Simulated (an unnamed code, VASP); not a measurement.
# CuI: VASP beside the unnamed code

Aim: how closely do two programs agree when they are given the same cell, functional and k mesh?

Method: plane waves, with VASP 6.6.1 beside it; zone-centre phonons at LDA and zone-centre phonons at r2SCAN, in the unnamed code.

The database entry behind the starting cell differs from later determinations by our own check (about 0.4 % short), so it need not match the best structure at ambient conditions.

## Step 1: Starting point

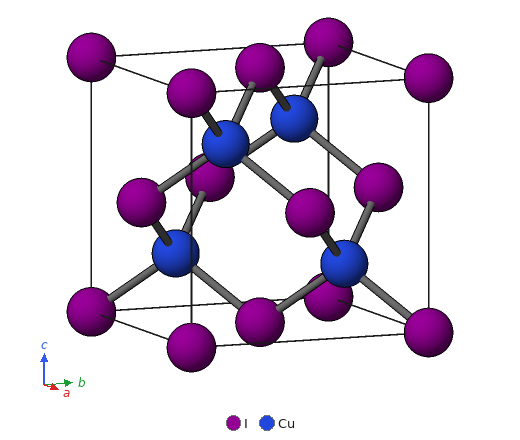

The starting structure, seen slightly off an axis (iodine purple, copper blue). This picture shows the conventional cell, with its axes. Bonds to atoms that aren't drawn are left out. Some periodic images of atoms are drawn too.

## Step 2: VASP: zone-centre phonons, LDA

Second derivatives magnify differences that forces hide, and they need a tight electronic threshold.

Lines of VASP's logs that name or quote its potential files are left out.

File INCAR:

```
SYSTEM = CuI
PREC = Accurate
ENCUT = 450
EDIFF = 1E-08
NELM = 100
ISMEAR = 0
SIGMA = 0.03
LREAL = .FALSE.
ALGO = Normal
GGA = CA
NBANDS = 15
LASPH = .TRUE.
LORBIT = 11
LWAVE = .FALSE.
LCHARG = .FALSE.
KPAR = 4
IBRION = 8
LEPSILON = .TRUE.
LPEAD = .TRUE.
ISIF = 2
```

File POSCAR:

```
CuI
1.0
    0.0000000000      3.0160000000      3.0160000000
    3.0160000000      0.0000000000      3.0160000000
    3.0160000000      3.0160000000      0.0000000000
I Cu
1 1
Direct
    0.0000000000      0.0000000000      0.0000000000
    0.7500000000      0.7500000000      0.7500000000
```

File KPOINTS:

```
Automatic mesh
0
Gamma
10 10 10
0 0 0
```

PAW data sets: I and Cu (LDA family, release 64).

Run with:

```console
> mpirun -np 4 vasp_std
```

Numbers of over 12 decimals in the logs are rounded to 6 here.

The program printed:

```text
[banner, memory and clock lines left out]
running    4 mpi-ranks, on    1 nodes
 distrk:  each k-point on    1 cores,    4 groups
 distr:  one band on    1 cores,    1 groups

 POSCAR found type information on POSCAR I Cu
 POSCAR found :  2 types and       2 ions
 LDA part: xc-table for (Slater(with rela. corr.)+CA(PZ))
 , standard interpolation
 POSCAR, INCAR and KPOINTS ok, starting setup
 FFT: planning ... GRIDC
 FFT: planning ... GRID_SOFT
 FFT: planning ... GRID
 WAVECAR not read
 entering main loop
       N       E                     dE             d eps       ncg     rms          rms(c)
DAV:   1     0.893509801595E+02    0.89351E+02   -0.67390E+03  1410   0.113E+03
DAV:   2    -0.132496074929E+01   -0.90676E+02   -0.82955E+02  1445   0.227E+02
DAV:   3    -0.704668635771E+01   -0.57217E+01   -0.56315E+01  1950   0.622E+01
DAV:   4    -0.720323423292E+01   -0.15655E+00   -0.15648E+00  1600   0.982E+00
DAV:   5    -0.721174892222E+01   -0.85147E-02   -0.85144E-02  2218   0.257E+00    0.573E+00
DAV:   6    -0.712161938035E+01    0.90130E-01   -0.34168E+00  1460   0.520E+01    0.359E+00
DAV:   7    -0.694525390562E+01    0.17637E+00   -0.80708E-01  1557   0.317E+01    0.172E+00
DAV:   8    -0.694318475176E+01    0.20692E-02   -0.45539E-02  2189   0.333E+00    0.494E-01
DAV:   9    -0.694011032522E+01    0.30744E-02   -0.82984E-03  1747   0.277E+00    0.258E-01
DAV:  10    -0.694009037410E+01    0.19951E-04   -0.52064E-04  2297   0.172E-01    0.170E-01
DAV:  11    -0.693993397208E+01    0.15640E-03   -0.90270E-04  1809   0.100E+00    0.336E-02
DAV:  12    -0.693993648013E+01   -0.25080E-05   -0.10024E-04  2025   0.135E-01    0.396E-02
DAV:  13    -0.693993522212E+01    0.12580E-05   -0.24296E-06  2290   0.160E-02    0.234E-02
DAV:  14    -0.693993374298E+01    0.14791E-05   -0.29592E-06  2219   0.440E-02    0.562E-03
DAV:  15    -0.693993371791E+01    0.25070E-07   -0.63321E-07  2255   0.104E-02    0.468E-03
DAV:  16    -0.693993368886E+01    0.29046E-07   -0.88252E-08  1919   0.936E-03    0.224E-04
DAV:  17    -0.693993368962E+01   -0.75875E-09   -0.67950E-09   950   0.114E-03
   1 F= -.69399337E+01 E0= -.69399337E+01  d E =-.303613E-23
 Linear response reoptimize wavefunctions to high precision
DAV:   1    -0.693993368933E+01    0.28808E-09   -0.66678E-09  1732   0.221E-03
DAV:   2    -0.693993368932E+01    0.10914E-10   -0.20544E-10   922   0.111E-04
 Linear response to external field (no local field effect), progress :
  Direction:   1
       N       E                     dE             d eps       ncg     rms          rms(c)
RMM:   1    -0.439953397403E+00   -0.43995E+00    0.71677E-01   861   0.198E+01
RMM:   2    -0.971860397328E+00   -0.53191E+00    0.14514E-01  1168   0.277E+00
RMM:   3    -0.100498680742E+01   -0.33126E-01    0.14847E-03  1234   0.117E+00
RMM:   4    -0.100871735861E+01   -0.37306E-02   -0.22877E-03  1345   0.423E-01
RMM:   5    -0.100911031740E+01   -0.39296E-03   -0.55763E-04  1308   0.124E-01
RMM:   6    -0.100912049487E+01   -0.10177E-04   -0.40072E-05  1300   0.396E-02
RMM:   7    -0.100912168134E+01   -0.11865E-05   -0.58486E-06  1342   0.141E-02
RMM:   8    -0.100912186102E+01   -0.17968E-06   -0.85235E-07  1252   0.529E-03
RMM:   9    -0.100912187179E+01   -0.10770E-07    0.51711E-08  1181   0.182E-03
RMM:  10    -0.100912188903E+01   -0.17242E-07    0.20291E-08   960   0.631E-04
RMM:  11    -0.100912189297E+01   -0.39377E-08   -0.31829E-09   617   0.266E-04
 change of polarisation eV/A/(eV/A) component  1 :     2.018     0.838     0.240
 dielectric tensor                  component  1 :     7.656     2.763     0.791
 Linear response to external field (no local field effect), progress :
  Direction:   2
       N       E                     dE             d eps       ncg     rms          rms(c)
RMM:   1    -0.471188419250E+00   -0.47119E+00    0.93111E-01   859   0.196E+01
RMM:   2    -0.106015841992E+01   -0.58897E+00    0.15915E-01  1184   0.285E+00
RMM:   3    -0.109656026099E+01   -0.36402E-01   -0.18674E-03  1246   0.121E+00
RMM:   4    -0.110067025953E+01   -0.41100E-02   -0.20091E-03  1342   0.412E-01
RMM:   5    -0.110108979281E+01   -0.41953E-03   -0.63194E-04  1312   0.127E-01
RMM:   6    -0.110110204447E+01   -0.12252E-04   -0.44659E-05  1298   0.396E-02
RMM:   7    -0.110110330624E+01   -0.12618E-05   -0.51272E-06  1342   0.143E-02
RMM:   8    -0.110110358851E+01   -0.28227E-06   -0.71404E-07  1259   0.513E-03
RMM:   9    -0.110110361969E+01   -0.31188E-07    0.12448E-08  1172   0.163E-03
RMM:  10    -0.110110363710E+01   -0.17402E-07   -0.46611E-08   978   0.576E-04
RMM:  11    -0.110110363827E+01   -0.11716E-08   -0.46562E-08   656   0.234E-04
 change of polarisation eV/A/(eV/A) component  2 :     0.838     2.202    -0.361
 dielectric tensor                  component  2 :     2.763     8.263    -1.190
 Linear response to external field (no local field effect), progress :
  Direction:   3
       N       E                     dE             d eps       ncg     rms          rms(c)
RMM:   1    -0.301730699042E+00   -0.30173E+00    0.27349E-01   860   0.167E+01
RMM:   2    -0.592912557211E+00   -0.29118E+00    0.69261E-02  1132   0.227E+00
RMM:   3    -0.612433457214E+00   -0.19521E-01   -0.76216E-03  1239   0.864E-01
RMM:   4    -0.613744622038E+00   -0.13112E-02   -0.18650E-03  1344   0.285E-01
[...]
N       E                     dE             d eps       ncg     rms          rms(c)
RMM:   1    -0.403605613350E+00   -0.40361E+00    0.64654E-01  3099   0.187E+01
RMM:   2    -0.874876422530E+00   -0.47127E+00    0.12313E-01  4196   0.264E+00    0.136E+00
RMM:   3    -0.858609192659E+00    0.16267E-01   -0.24285E-02  7963   0.158E+00    0.801E-01
RMM:   4    -0.872937159487E+00   -0.14328E-01   -0.48025E-02  9568   0.127E+00    0.170E-01
RMM:   5    -0.875184347317E+00   -0.22472E-02   -0.25651E-03  8566   0.334E-01    0.805E-02
RMM:   6    -0.880200496139E+00   -0.50161E-02   -0.40440E-04  8880   0.150E-01    0.252E-02
RMM:   7    -0.879869287468E+00    0.33121E-03   -0.16890E-05  8665   0.520E-02    0.227E-02
RMM:   8    -0.880186344289E+00   -0.31706E-03   -0.30114E-05  8215   0.290E-02    0.116E-02
RMM:   9    -0.880331689751E+00   -0.14535E-03    0.32364E-05  8608   0.147E-02    0.798E-03
RMM:  10    -0.880315513360E+00    0.16176E-04   -0.11044E-06  9531   0.571E-03    0.176E-03
RMM:  11    -0.880320595458E+00   -0.50821E-05    0.11234E-06  9089   0.180E-03    0.664E-04
RMM:  12    -0.880325920389E+00   -0.53249E-05    0.51727E-10  9303   0.657E-04    0.286E-04
RMM:  13    -0.880327096109E+00   -0.11757E-05   -0.20134E-07  9007   0.290E-04    0.677E-05
RMM:  14    -0.880328522965E+00   -0.14269E-05    0.25829E-07  7888   0.156E-04    0.152E-05
RMM:  15    -0.880328645108E+00   -0.12214E-06   -0.86779E-08  5509   0.105E-04    0.393E-06
 change of polarisation eV/A/(eV/A) component  2 :     0.294     1.678     0.138
 dielectric tensor                  component  2 :     0.971     6.535     0.455
 Linear response to external field, progress :
  Direction:   3
       N       E                     dE             d eps       ncg     rms          rms(c)
RMM:   1    -0.405421473767E+00   -0.40542E+00    0.62845E-01  3097   0.187E+01
RMM:   2    -0.874873714624E+00   -0.46945E+00    0.12344E-01  4196   0.264E+00    0.136E+00
RMM:   3    -0.858607324112E+00    0.16266E-01   -0.24259E-02  7959   0.158E+00    0.801E-01
RMM:   4    -0.872922376751E+00   -0.14315E-01   -0.47890E-02  9571   0.127E+00    0.169E-01
RMM:   5    -0.875194765741E+00   -0.22724E-02   -0.25765E-03  8565   0.335E-01    0.806E-02
RMM:   6    -0.880192038703E+00   -0.49973E-02   -0.41282E-04  8858   0.153E-01    0.253E-02
RMM:   7    -0.879938979245E+00    0.25306E-03    0.62258E-05  8307   0.594E-02    0.247E-02
RMM:   8    -0.880086822238E+00   -0.14784E-03   -0.37650E-05  8125   0.335E-02    0.132E-02
RMM:   9    -0.880335576916E+00   -0.24875E-03   -0.39388E-06  9523   0.151E-02    0.672E-03
RMM:  10    -0.880326964044E+00    0.86129E-05    0.21306E-06  9241   0.415E-03    0.165E-03
RMM:  11    -0.880321169678E+00    0.57944E-05   -0.27210E-07  8934   0.177E-03    0.626E-04
RMM:  12    -0.880327137909E+00   -0.59682E-05    0.10812E-07  9341   0.707E-04    0.237E-04
RMM:  13    -0.880328096996E+00   -0.95909E-06    0.50983E-08  8981   0.301E-04    0.809E-05
RMM:  14    -0.880329458396E+00   -0.13614E-05    0.52803E-08  7625   0.157E-04    0.148E-05
RMM:  15    -0.880329470062E+00   -0.11666E-07    0.74658E-08  5588   0.107E-04    0.101E-05
RMM:  16    -0.880329516404E+00   -0.46342E-07   -0.94446E-09  4588   0.956E-05    0.242E-06
 change of polarisation eV/A/(eV/A) component  3 :     0.236     0.271     1.678
 dielectric tensor                  component  3 :     0.778     0.892     6.535
 Linear response DOF=           2
 Linear response progress:
  Degree of freedom:   1/  2
       N       E                     dE             d eps       ncg     rms          rms(c)
RMM:   1    -0.782270166197E-01   -0.78227E-01    0.81124E-02 11780   0.215E+00
RMM:   2    -0.784632056832E-01   -0.23619E-03   -0.62126E-03  7995   0.890E-01    0.103E-01
RMM:   3    -0.789761951442E-01   -0.51299E-03   -0.21711E-03  8980   0.303E-01    0.474E-02
RMM:   4    -0.790188086988E-01   -0.42614E-04   -0.18707E-04  9027   0.893E-02    0.457E-02
RMM:   5    -0.790602251909E-01   -0.41416E-04   -0.24554E-05  8852   0.346E-02    0.444E-03
RMM:   6    -0.790489263211E-01    0.11299E-04   -0.25012E-06  8893   0.103E-02    0.130E-03
RMM:   7    -0.790390378558E-01    0.98885E-05   -0.35290E-07  9214   0.391E-03    0.636E-04
RMM:   8    -0.790362073034E-01    0.28306E-05   -0.56764E-08  9240   0.134E-03    0.562E-04
RMM:   9    -0.790364369297E-01   -0.22963E-06   -0.20837E-08  9362   0.522E-04    0.275E-04
RMM:  10    -0.790363095000E-01    0.12743E-06   -0.84614E-09  9090   0.227E-04    0.762E-05
RMM:  11    -0.790361512861E-01    0.15821E-06   -0.57285E-09  8836   0.124E-04    0.836E-05
RMM:  12    -0.790361532619E-01   -0.19757E-08   -0.23683E-09  9201   0.725E-05    0.203E-05
 first order change of Fermi-energy   0.28781E-03
 force on displaced ion       1 direction 1 :  -2.311   0.000   0.000
 Born effective charge ion    1 direction 1 :  -1.095   0.000   0.000
 Linear response progress:
  Degree of freedom:   2/  2
       N       E                     dE             d eps       ncg     rms          rms(c)
RMM:   1    -0.247122268466E+00   -0.24712E+00   -0.12399E-01  7388   0.479E+00
RMM:   2    -0.247361333906E+00   -0.23907E-03   -0.78544E-03  7185   0.972E-01    0.758E-02
RMM:   3    -0.247640121866E+00   -0.27879E-03   -0.86192E-04  8015   0.229E-01    0.431E-02
RMM:   4    -0.247865156988E+00   -0.22504E-03   -0.67709E-05  8462   0.646E-02    0.401E-03
RMM:   5    -0.247880526169E+00   -0.15369E-04   -0.47027E-06  8579   0.174E-02    0.343E-03
RMM:   6    -0.247877897348E+00    0.26288E-05   -0.54410E-07  8685   0.620E-03    0.129E-03
RMM:   7    -0.247882044231E+00   -0.41469E-05   -0.10137E-07  8740   0.268E-03    0.812E-04
RMM:   8    -0.247880634884E+00    0.14093E-05   -0.17186E-08  8611   0.936E-04    0.340E-04
RMM:   9    -0.247880031109E+00    0.60378E-06   -0.50393E-09  8814   0.402E-04    0.123E-04
RMM:  10    -0.247880072152E+00   -0.41044E-07   -0.37142E-09  8262   0.183E-04    0.280E-05
RMM:  11    -0.247880174173E+00   -0.10202E-06   -0.43044E-09  8741   0.102E-04    0.114E-05
RMM:  12    -0.247880190146E+00   -0.15973E-07   -0.44193E-09  9016   0.685E-05    0.257E-06
RMM:  13    -0.247880203890E+00   -0.13744E-07   -0.49670E-09  8666   0.583E-05    0.130E-06
RMM:  14    -0.247880206719E+00   -0.28290E-08   -0.46394E-09  8000   0.569E-05    0.371E-07
 first order change of Fermi-energy  -0.49510E-04
 force on displaced ion       2 direction 1 :  -2.346   0.000   0.000
 Born effective charge ion    2 direction 1 :   1.094   0.000   0.000
 Born effective charges drift removed
 Linear response finished
```

From OUTCAR (step 2):

```text
ion  position               nearest neighbor table
   1  0.000  0.000  0.000-   2 2.61   2 2.61   2 2.61   2 2.61
   2  0.750  0.750  0.750-   1 2.61   1 2.61   1 2.61   1 2.61

  LATTYP: Found a face centered cubic cell.
 ALAT       =     6.0320000000

 Subroutine GETGRP returns: Found 24 space group operations
 (whereof 24 operations were pure point group operations)

The static configuration has the point symmetry T_d .

 Found     47 irreducible k-points:

   k-points           NKPTS =     47   k-points in BZ     NKDIM =     47   number of bands    NBANDS=     15

   dimension x,y,z NGX =    30 NGY =   30 NGZ =   30
   dimension x,y,z NGXF=    60 NGYF=   60 NGZF=   60

   ENCUT  =  450.0 eV  33.07 Ry    5.75 a.u.   7.38  7.38  7.38*2*pi/ulx,y,z

   NELECT =      18.0000    total number of electrons

 k-points in reciprocal lattice and weights: Automatic mesh
   0.00000000  0.00000000  0.00000000       0.001
   0.10000000  0.00000000  0.00000000       0.008
   0.20000000  0.00000000  0.00000000       0.008
   0.30000000  0.00000000  0.00000000       0.008
   0.40000000  0.00000000  0.00000000       0.008
   0.50000000  0.00000000  0.00000000       0.004
   0.10000000  0.10000000  0.00000000       0.006
   0.20000000  0.10000000  0.00000000       0.024
   0.30000000  0.10000000  0.00000000       0.024
[...]
-0.30000000  0.40000000  0.20000000       0.024
  -0.30000000  0.50000000  0.20000000       0.012

 average (electrostatic) potential at core
       1 -92.8981       2 -66.7163

  Total       -1.3559131     -1.3559131     -1.3559131      0.0000000      0.0000000      0.0000000
  in kB      -39.5930023    -39.5930023    -39.5930023      0.0000000      0.0000000      0.0000000
  external PRESSURE =     -39.5930023 kB  Pullay stress =       0.0000000 kB

  energy-cutoff  :      450.00
  volume of cell :       54.87
      direct lattice vectors                 reciprocal lattice vectors
     0.000000000  3.016000000  3.016000000    -0.165782493  0.165782493  0.165782493
     3.016000000  0.000000000  3.016000000     0.165782493 -0.165782493  0.165782493
     3.016000000  3.016000000  0.000000000     0.165782493  0.165782493 -0.165782493

 POSITION                                       TOTAL-FORCE (eV/Angst)
 -----------------------------------------------------------------------------------
      0.00000      0.00000      0.00000         0.000000      0.000000      0.000000
      4.52400      4.52400      4.52400        -0.000000     -0.000000     -0.000000
 -----------------------------------------------------------------------------------
    total drift:                               -0.000000     -0.000000     -0.000000

 MACROSCOPIC STATIC DIELECTRIC TENSOR (including local field effects in DFT)
 ------------------------------------------------------
           6.534571     0.000000    -0.000000
           0.000000     6.534571     0.000000
          -0.000000    -0.000000     6.534571
 ------------------------------------------------------

 PIEZOELECTRIC TENSOR (including local field effects)  for field in x, y, z        (C/m^2)
          XX          YY          ZZ          XY          YZ          ZX
  --------------------------------------------------------------------------------
  x     0.00000    -0.00000     0.00000     0.00000    -0.34175     0.00000
  y     0.00000    -0.00000    -0.00000     0.00000    -0.00000    -0.34175
  z    -0.00000     0.00000     0.00000    -0.34175     0.00000     0.00000

 BORN EFFECTIVE CHARGES (including local field effects) (in |e|, cummulative output)
 ---------------------------------------------------------------------------------
 ion    1
    1    -1.09459     0.00000     0.00000
    2     0.00000    -1.09459    -0.00000
    3     0.00000    -0.00000    -1.09459
 ion    2
    1     1.09459    -0.00000    -0.00000
    2    -0.00000     1.09459     0.00000
    3     0.00000     0.00000     1.09459

 Eigenvectors and eigenvalues of the dynamical matrix
 ----------------------------------------------------

   1 f  =    3.670701 THz    23.063691 2PiTHz  122.441389 cm-1    15.180791 meV
             X         Y         Z           dx          dy          dz
      0.000000  0.000000  0.000000     0.574799   -0.000000    0.000000
      4.524000  4.524000  4.524000    -0.818295    0.000000    0.000000

   2 f  =    3.670701 THz    23.063691 2PiTHz  122.441389 cm-1    15.180791 meV
             X         Y         Z           dx          dy          dz
      0.000000  0.000000  0.000000    -0.000000   -0.574799   -0.000000
      4.524000  4.524000  4.524000     0.000000    0.818295   -0.000000

   3 f  =    3.670701 THz    23.063691 2PiTHz  122.441389 cm-1    15.180791 meV
             X         Y         Z           dx          dy          dz
      0.000000  0.000000  0.000000     0.000000    0.000000   -0.574799
      4.524000  4.524000  4.524000     0.000000    0.000000    0.818295

   4 f/i=    0.012740 THz     0.080047 2PiTHz    0.424958 cm-1     0.052688 meV
             X         Y         Z           dx          dy          dz
      0.000000  0.000000  0.000000    -0.777579    0.039422   -0.251839
      4.524000  4.524000  4.524000    -0.546198    0.027691   -0.176901

   5 f/i=    0.012740 THz     0.080047 2PiTHz    0.424958 cm-1     0.052688 meV
             X         Y         Z           dx          dy          dz
      0.000000  0.000000  0.000000    -0.033540   -0.817244   -0.024368
      4.524000  4.524000  4.524000    -0.023560   -0.574060   -0.017117

   6 f/i=    0.012740 THz     0.080047 2PiTHz    0.424958 cm-1     0.052688 meV
             X         Y         Z           dx          dy          dz
      0.000000  0.000000  0.000000    -0.252690   -0.012833    0.778196
      4.524000  4.524000  4.524000    -0.177498   -0.009014    0.546632

 MACROSCOPIC STATIC DIELECTRIC TENSOR IONIC CONTRIBUTION
 ------------------------------------------------------
           1.696774    -0.000000    -0.000000
          -0.000000     1.696774    -0.000000
          -0.000000    -0.000000     1.696774
 ------------------------------------------------------

 ELASTIC MODULI CONTR FROM IONIC RELAXATION (kBar)
 Direction    XX          YY          ZZ          XY          YZ          ZX
 --------------------------------------------------------------------------------
 XX          -0.0000     -0.0000      0.0000      0.0000     -0.0000      0.0000
 YY          -0.0000     -0.0000     -0.0000      0.0000      0.0000      0.0000
 ZZ           0.0000     -0.0000     -0.0000     -0.0000      0.0000      0.0000
 XY           0.0000      0.0000     -0.0000    -69.3494     -0.0000      0.0000
 YZ          -0.0000      0.0000      0.0000     -0.0000    -69.3494      0.0000
 ZX           0.0000      0.0000      0.0000      0.0000      0.0000    -69.3494
 --------------------------------------------------------------------------------

 PIEZOELECTRIC TENSOR IONIC CONTR  for field in x, y, z        (C/m^2)
          XX          YY          ZZ          XY          YZ          ZX
  --------------------------------------------------------------------------------
  x     0.00000    -0.00000    -0.00000     0.00000     0.32278    -0.00000
  y    -0.00000    -0.00000    -0.00000    -0.00000    -0.00000     0.32278
  z    -0.00000    -0.00000     0.00000     0.32278    -0.00000    -0.00000
```

(Part 1 of 2 ends here.)

[Lines on the potential files, build, host, timing and source positions are cut from VASP's logs without a mark.]

[Logs are printed without paths, hosts, clocks, repeated set-up lines and the standing remarks that a program may print on its own settings, such as how far it seeks lower states.]

[Hosts, paths, dates, database ids (printed as entryN), source tags and the programs' standing remarks are cut or masked in the printed files.]
